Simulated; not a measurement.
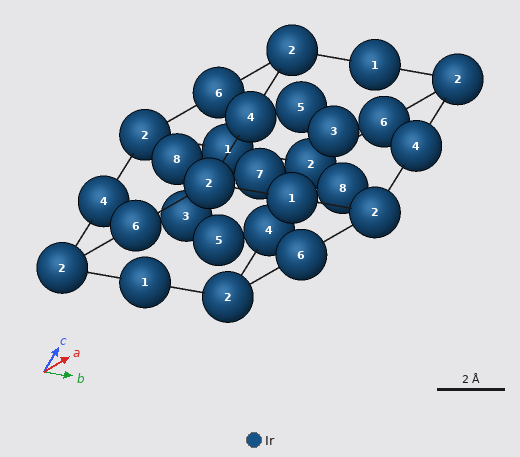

The structure as given in the input (spheres-only view of the cell of the calculation, seen at an oblique angle; atoms are numbered from 1 in the order of the input).

**Run report: Ir, geometry relaxation (part 1 of 2)**

- system: Ir (Fm-3m, 8 atoms in the cell)
- method: DFT PBE, scalar-relativistic, plane waves, PAW, no spin polarisation

The structure derives from a Materials Project entry. It belongs to a series of runs on one base structure; here: 0 of 8 Ir sites taken by Hf, cell and atoms relaxed. Figures and captions count atoms from 1; the log counts them from 0 in places.

**Output**
```
Engine: dft, x86_64-unknown-linux-gnu
Pseudopotentials: kind: paw
Pseudopotential: Ir, paw, valence charge 17, recommended cutoff 420 eV (normal), Ir.paw
Functional definition: PBE
  parameter kappa = 0.804
  parameter beta = 0.06672455060314922
  exchange = pbe_x(kappa = kappa, mu = beta*pi^2/3)
  correlation = pbe_c(beta = beta)
Crystal: 8 atoms, lattice volume = 115.980 Å³
Basis set: ecut = 420 eV, 2229 PW (Γ), exchange–correlation on 80×80×80 points (8 copies of the dense FFT grid, shifted against one another)
Bands: 82, of which v1, the nominal top of the filled ones, is band 68 counted from 1 (67 counted from 0)
Symmetry: 384 space group operations
Space group: Fm-3m (ITA 225), of the structure as read, at distance tolerance 4.9e-5 Å
k-points: 29 of 512
Non-local potential: Ir, projectors of the file, l = 0: 3, l = 1: 2, l = 2: 2, l = 3: 1
PAW form: soft (Blöchl's): semilocal exchange-correlation on the pseudo side does not see the compensation charge
PAW one-centre angular grid: Ir, 590 points (default); XC on 64 Gauss nodes
Initial density: superposition of atomic densities (neutral atoms: chi_scale 0, normalization atom), corrected by the library's trained network
Initial wavefunctions: pseudopotential atomic-orbital guess
Functional: x = pbe(κ = 0.804, μ = 0.2195149727645171), c = pbe(β = 0.06672455060314922)
SCF iter   1: F=—  HF=-95482.415688 eV  |F-HF|=—  |Δ(HF+E_count)|=         —  Δρ=3.97e-3  dr2=2.52e-3  ethr=1.77e-3  ⟨swp⟩=5.0  Hψ=7472  notcnv=0  defer=29
preconditioner: auto → Kerker (q_TF=auto, 2.802 Å⁻¹)  [metal: Δε(μ)=0.010 eV  Ē_g=6.960 eV  σ=0.100 eV  W_gap=0.05  n_scr=50 (ndim 8)  ℏωp=29.3 eV  f_vac=0.000  D(μ)=10.59/eV (n_scr^D=136)]
SCF iter   2: F=—  HF=-95482.425906 eV  |F-HF|=—  |Δ(HF+E_count)|=   1.02e-2  Δρ=2.24e-3  dr2=7.97e-4  ethr=1.85e-6  ⟨swp⟩=3.0  Hψ=5322  notcnv=0  defer=34
SCF iter   3: F=—  HF=-95482.428899 eV  |F-HF|=—  |Δ(HF+E_count)|=   2.99e-3  Δρ=1.47e-4  dr2=1.06e-5  ethr=5.86e-7  ⟨swp⟩=2.0  Hψ=3250  notcnv=0  defer=34
SCF iter   4: F=—  HF=-95482.428837 eV  |F-HF|=—  |Δ(HF+E_count)|=   6.24e-5  Δρ=6.82e-5  dr2=2.01e-6  ethr=7.80e-9  ⟨swp⟩=2.1  Hψ=3052  notcnv=0  defer=34
iter 5 did not close the SCF: its close was put off for the readings that it lacked (scf_convergence_deferred on its scf_iter line)
SCF iter   5: F=-95482.428839 eV  HF=-95482.428839 eV  |F-HF|=4.22e-10  |Δ(HF+E_count)|=   1.57e-6  Δρ=7.15e-6  dr2=4.00e-8  ethr=1.48e-9  ⟨swp⟩=2.0  Hψ=3210  notcnv=0  defer=34
SCF iter   6: F=-95482.428839 eV  HF=-95482.428839 eV  |F-HF|=5.97e-10  |Δ(HF+E_count)|=   6.00e-9  Δρ=1.85e-6  dr2=2.02e-9  ethr=2.94e-11  ⟨swp⟩=5.7  Hψ=8255  notcnv=0
SCF 1 converged in 6 iterations: F = -95482.428839 eV  dr2 = 2.02e-9
  greatest PAW one-centre occupation: 1.000 electrons in one spin orbital (limit 2), on the Ir atom at site 7 (counted from 0), in its partial waves of l = 0
relax step   1: F+E_penalty+E_count = -95482.42883859 eV  Δ(F+E_penalty+E_count) = +0.000e0 eV  max|allowed force component| = 5.273e-29 eV/Å  Δτ_max = 0.0000 Å  P = +0.256 GPa  Ω = 115.980 Å³  (6 SCF iters, dr2 threshold 1.00e-7 eV, accepted)
Crystal: 8 atoms, lattice volume = 116.250 Å³
Initial density: handed on by an earlier stage of this run
Initial wavefunctions: those handed on with the density
iter 1 solved again at ethr=4.64e-9 eV; its pass at ethr=3.10e-3 eV (dr2=6.31e-6 eV) is discarded
SCF iter   1: F=—  HF=-95482.428458 eV  |F-HF|=—  |Δ(HF+E_count)|=         —  Δρ=1.03e-4  dr2=7.87e-6  ethr=4.64e-9  ⟨swp⟩=3.5  Hψ=10579  notcnv=0
preconditioner: auto → Kerker (q_TF=auto, 2.801 Å⁻¹)  [metal: Δε(μ)=0.010 eV  Ē_g=6.939 eV  σ=0.100 eV  W_gap=0.05  n_scr=50 (ndim 8)  ℏωp=29.2 eV  f_vac=0.000  D(μ)=10.61/eV (n_scr^D=136)]
SCF iter   2: F=—  HF=-95482.428454 eV  |F-HF|=—  |Δ(HF+E_count)|=   3.52e-6  Δρ=5.88e-5  dr2=2.27e-6  ethr=4.64e-9  ⟨swp⟩=2.6  Hψ=3357  notcnv=0
iter 3 did not close the SCF: its close was put off for the readings that it lacked (scf_convergence_deferred on its scf_iter line)
SCF iter   3: F=-95482.428454 eV  HF=-95482.428454 eV  |F-HF|=5.09e-9  |Δ(HF+E_count)|=   2.92e-8  Δρ=6.56e-6  dr2=1.86e-8  ethr=1.67e-9  ⟨swp⟩=2.0  Hψ=3389  notcnv=0
iter 4 did not close the SCF: its close was put off for the readings that it lacked (scf_convergence_deferred on its scf_iter line)
SCF iter   4: F=-95482.428454 eV  HF=-95482.428454 eV  |F-HF|=8.73e-11  |Δ(HF+E_count)|=   5.84e-9  Δρ=9.24e-7  dr2=6.50e-10  ethr=1.37e-11  ⟨swp⟩=2.1  Hψ=4230  notcnv=0
iter 5 did not close the SCF: its close was put off for the readings that it lacked (scf_convergence_deferred on its scf_iter line)
SCF iter   5: F=-95482.428454 eV  HF=-95482.428454 eV  |F-HF|=1.46e-11  |Δ(HF+E_count)|=  1.02e-10  Δρ=1.68e-7  dr2=3.12e-11  ethr=1.00e-12  ⟨swp⟩=1.0  Hψ=2378  notcnv=0
SCF iter   6: F=-95482.428454 eV  HF=-95482.428454 eV  |F-HF|=2.91e-11  |Δ(HF+E_count)|=  4.37e-11  Δρ=4.31e-8  dr2=1.86e-12  ethr=1.00e-12  ⟨swp⟩=1.0  Hψ=4872  notcnv=0
SCF 2 converged in 6 iterations: F = -95482.428454 eV  dr2 = 1.86e-12
relax step   2: F+E_penalty+E_count = -95482.42845418 eV  Δ(F+E_penalty+E_count) = +3.844e-4 eV  max|allowed force component| = 5.995e-29 eV/Å  Δτ_max = 0.0000 Å  P = -0.548 GPa  Ω = 116.250 Å³  energy of the carried Pulay correction = -1.367e-4 eV  (6 SCF iters, dr2 threshold 1.64e-7 eV, rejected (line search))
Crystal: 8 atoms, lattice volume = 116.066 Å³
iter 1 solved again at ethr=2.21e-9 eV; its pass at ethr=3.10e-3 eV (dr2=3.00e-6 eV) is discarded
SCF iter   1: F=—  HF=-95482.428867 eV  |F-HF|=—  |Δ(HF+E_count)|=         —  Δρ=7.03e-5  dr2=3.62e-6  ethr=2.21e-9  ⟨swp⟩=3.6  Hψ=10680  notcnv=0
preconditioner: auto → Kerker (q_TF=auto, 2.801 Å⁻¹)  [metal: Δε(μ)=0.009 eV  Ē_g=6.954 eV  σ=0.100 eV  W_gap=0.05  n_scr=50 (ndim 8)  ℏωp=29.2 eV  f_vac=0.000  D(μ)=10.59/eV (n_scr^D=136)]
SCF iter   2: F=—  HF=-95482.428864 eV  |F-HF|=—  |Δ(HF+E_count)|=   3.07e-6  Δρ=4.01e-5  dr2=1.05e-6  ethr=2.21e-9  ⟨swp⟩=2.3  Hψ=3378  notcnv=0
SCF iter   3: F=—  HF=-95482.428864 eV  |F-HF|=—  |Δ(HF+E_count)|=   1.14e-8  Δρ=4.38e-6  dr2=8.09e-9  ethr=7.71e-10  ⟨swp⟩=2.0  Hψ=3401  notcnv=0
iter 4 did not close the SCF: its close was put off for the readings that it lacked (scf_convergence_deferred on its scf_iter line)
SCF iter   4: F=-95482.428864 eV  HF=-95482.428864 eV  |F-HF|=5.82e-11  |Δ(HF+E_count)|=   2.58e-9  Δρ=6.05e-7  dr2=2.68e-10  ethr=5.95e-12  ⟨swp⟩=2.1  Hψ=4280  notcnv=0
iter 5 did not close the SCF: its close was put off for the readings that it lacked (scf_convergence_deferred on its scf_iter line)
SCF iter   5: F=-95482.428864 eV  HF=-95482.428864 eV  |F-HF|=5.82e-11  |Δ(HF+E_count)|=  7.28e-11  Δρ=1.10e-7  dr2=1.29e-11  ethr=1.00e-12  ⟨swp⟩=1.0  Hψ=2378  notcnv=0
SCF iter   6: F=-95482.428864 eV  HF=-95482.428864 eV  |F-HF|=1.46e-11  |Δ(HF+E_count)|=  7.28e-11  Δρ=2.83e-8  dr2=8.04e-13  ethr=1.00e-12  ⟨swp⟩=1.0  Hψ=4873  notcnv=0
SCF 3 converged in 6 iterations: F = -95482.428864 eV  dr2 = 8.04e-13
relax step   3: F+E_penalty+E_count = -95482.42886364 eV  Δ(F+E_penalty+E_count) = -2.505e-5 eV  max|allowed force component| = 7.322e-29 eV/Å  Δτ_max = 0.0000 Å  P = -0.001 GPa  Ω = 116.066 Å³  energy of the carried Pulay correction = -4.352e-5 eV  (6 SCF iters, accepted)
Initial wavefunctions: pseudopotential atomic-orbital guess (no wavefunctions were taken with the density)
iter 1 solved again at ethr=3.65e-8 eV; its pass at ethr=3.10e-3 eV (dr2=4.96e-5 eV) is discarded
SCF iter   1: F=—  HF=-95482.428888 eV  |F-HF|=—  |Δ(HF+E_count)|=         —  Δρ=1.20e-6  dr2=3.61e-10  ethr=3.65e-8  ⟨swp⟩=3.7  Hψ=13236  notcnv=0
eigensolver tolerance schedule: the retry pair's looser diagonalisation over-reported the residual by 137345.79 of it (diagonalisation noise at an unbounded share of the residual, at the tolerance the schedule requests for it); recorded, not acted on — ethr = c·dr2/N_el stays at c = 1.0e-1
SCF iter   2: F=—  HF=-95482.428888 eV  |F-HF|=—  |Δ(HF+E_count)|=   7.79e-7  Δρ=7.73e-7  dr2=1.18e-10  ethr=1.00e-12  ⟨swp⟩=3.2  Hψ=5863  notcnv=0
iter 3 did not close the SCF: its close was put off for the readings that it lacked (scf_convergence_deferred on its scf_iter line)
SCF iter   3: F=-95482.428888 eV  HF=-95482.428888 eV  |F-HF|=0.00e0  |Δ(HF+E_count)|=  4.37e-11  Δρ=2.68e-7  dr2=1.46e-11  ethr=1.00e-12  ⟨swp⟩=1.0  Hψ=2378  notcnv=0
iter 4 did not close the SCF: its close was put off for the readings that it lacked (scf_convergence_deferred on its scf_iter line)
SCF iter   4: F=-95482.428888 eV  HF=-95482.428888 eV  |F-HF|=2.91e-11  |Δ(HF+E_count)|=  2.91e-11  Δρ=4.44e-8  dr2=5.17e-13  ethr=1.00e-12  ⟨swp⟩=1.0  Hψ=2378  notcnv=0
iter 5 did not close the SCF: its close was put off for the readings that it lacked (scf_convergence_deferred on its scf_iter line)
SCF iter   5: F=-95482.428888 eV  HF=-95482.428888 eV  |F-HF|=5.82e-11  |Δ(HF+E_count)|=  5.82e-11  Δρ=6.85e-9  dr2=2.86e-14  ethr=1.00e-12  ⟨swp⟩=1.0  Hψ=2378  notcnv=0
iter 6 did not close the SCF: its close was put off for the readings that it lacked (scf_convergence_deferred on its scf_iter line)
SCF iter   6: F=-95482.428888 eV  HF=-95482.428888 eV  |F-HF|=2.91e-11  |Δ(HF+E_count)|=    0.00e0  Δρ=1.81e-9  dr2=2.56e-15  ethr=1.00e-12  ⟨swp⟩=1.0  Hψ=2378  notcnv=0
SCF iter   7: F=-95482.428888 eV  HF=-95482.428888 eV  |F-HF|=4.37e-11  |Δ(HF+E_count)|=  1.46e-11  Δρ=5.71e-10  dr2=2.81e-16  ethr=1.00e-12  ⟨swp⟩=1.0  Hψ=4872  notcnv=0
SCF 4 converged in 7 iterations: F = -95482.428888 eV  dr2 = 2.81e-16
relax step   4: F+E_penalty+E_count = -95482.42888759 eV  Δ(F+E_penalty+E_count) = -2.395e-5 eV  max|allowed force component| = 5.723e-29 eV/Å  Δτ_max = 0.0000 Å  P = -0.001 GPa  Ω = 116.066 Å³  stress off target by 9.37e-4 GPa  SCF on the basis re-selected at this cell (its energy is not comparable with the rows above)  (7 SCF iters)
```

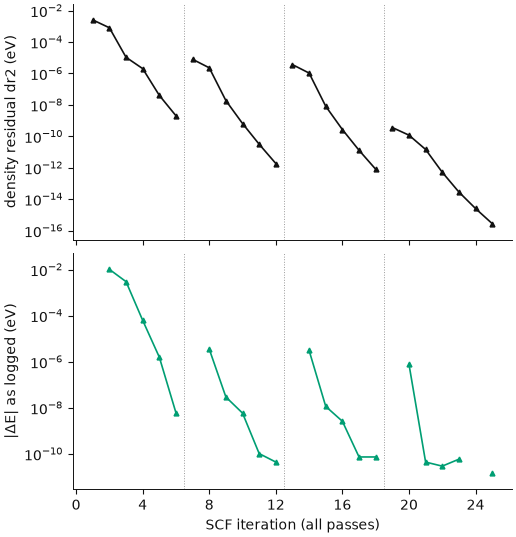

Convergence of the self-consistent field: density residual dr2 and size of the energy change against the SCF iteration. The dotted lines part the SCF passes of the relaxation: geometry steps, rejected trials and re-solves on a re-selected basis. The passes take 6, 6, 6 and 7 iterations.

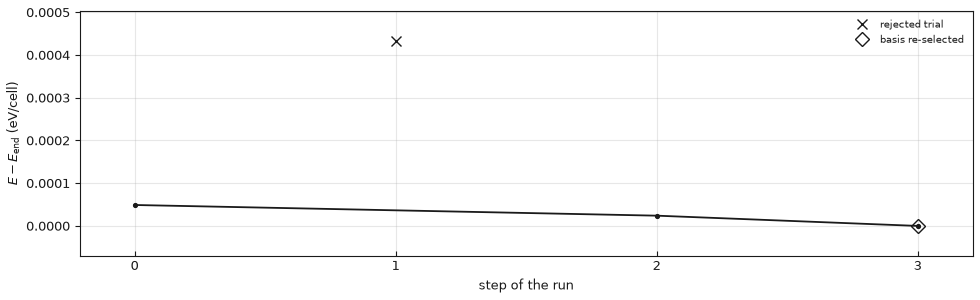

Progress of the relaxation, step by step (the first geometry is step 0 here and step 1 in the log). After 2 geometry steps the energy has fallen by next to nothing (0.0 meV per cell of the calculation). All forces vanish by symmetry, so only the cell relaxes. The pressure goes from 0.26 to 0.00 GPa. The line search rejected the trial step at point 1 (counted from 0) and went back. No atom moves by more than 0.005 Å relative to the cell. A last SCF at the same geometry on a re-selected plane-wave basis shifts the energy by next to nothing (0.0 meV per cell of the calculation).

```
basis re-selected at this cell: Δ(F+E_penalty+E_count) = -2.395e-5 eV, ΔP = -0.000 GPa vs the last step (what re-selecting the basis moved, of the pressure what is left beyond the Pulay correction that the steps carried, after the strain that the cell walked since its last selection, with what the two solves' SCF thresholds leave and, on support functions, any second-order correction that the steps lacked; it is no measure of the basis error at this ecutwfc). This SCF's stress stands 9.37e-4 GPa from its target on what of the cell is left free (relax.cell.stress_tol is 1.50e-1 GPa) and its largest allowed force component is 5.72e-29 eV/Å (relax.f_tol is 1.50e-2 eV/Å): within both
SCF converged after 7 iterations
Free energy (F): -95482.428888 eV
Harris-Foulkes:  -95482.428888 eV  (|F-HF|=4.37e-11)
Internal energy: -95482.375939 eV  (E = F + TS)
E sigma→0 (E₀):  -95482.402413 eV
Entropy (-TS):   -0.052949 eV (-6.619 meV/atom)
Fermi energy:    25.018984 eV
--- Per-component energies (eV) ---
  E_band       = -752.558118
  E_kinetic    = 4979.758875
  E_local      = -8741.955213  (includes V_loc(G=0)·N_el)
  E_nonlocal   = 580.406857
  E_hartree    = 3341.389750
  E_xc         = -2142.656073
  E_vxc        = -2399.321234  (∫ρ·V_xc dr)
  E_paw        = -73786.700167  (= ΣΔE_a)
  E_vpaw       = -1854.227330  (= ΣTr[D̂ρ^β])
  E_aug_tail   = 0.000429  (compensation charges beyond the density's cutoff)
  E_ewald      = -19712.620397
  E_smearing   = -0.052949  (= −TS)
  E_closure    = -0.000000  (closes the sum)
  Σ components = -95482.428888   (vs F -95482.428888, Δ=0.00e0)
--- Forces (eV/Å), atoms counted from 1 ---
  atom   1  Ir    -0.00000000     0.00000000     0.00000000
  atom   2  Ir    -0.00000000     0.00000000     0.00000000
  atom   3  Ir    -0.00000000     0.00000000    -0.00000000
  atom   4  Ir    -0.00000000    -0.00000000     0.00000000
  atom   5  Ir    -0.00000000    -0.00000000     0.00000000
  atom   6  Ir    -0.00000000    -0.00000000     0.00000000
  atom   7  Ir    -0.00000000    -0.00000000    -0.00000000
  atom   8  Ir    -0.00000000    -0.00000000    -0.00000000
  max |Σ_I F_I| component: 6.72e-28 eV/Å
```

The PBE cell relaxation behind this (8 atoms in its input) needed 27 s on one thread of Intel Xeon 6975P-C (Granite Rapids), with a peak memory of 0.56 GiB. Launch command: `dft run input.yaml --threads 1 --pin off --max-ram 2560MiB --backend cpu --events-out ev --progress --plain --runs-dir out`. The host was shared, and the program was a development build.
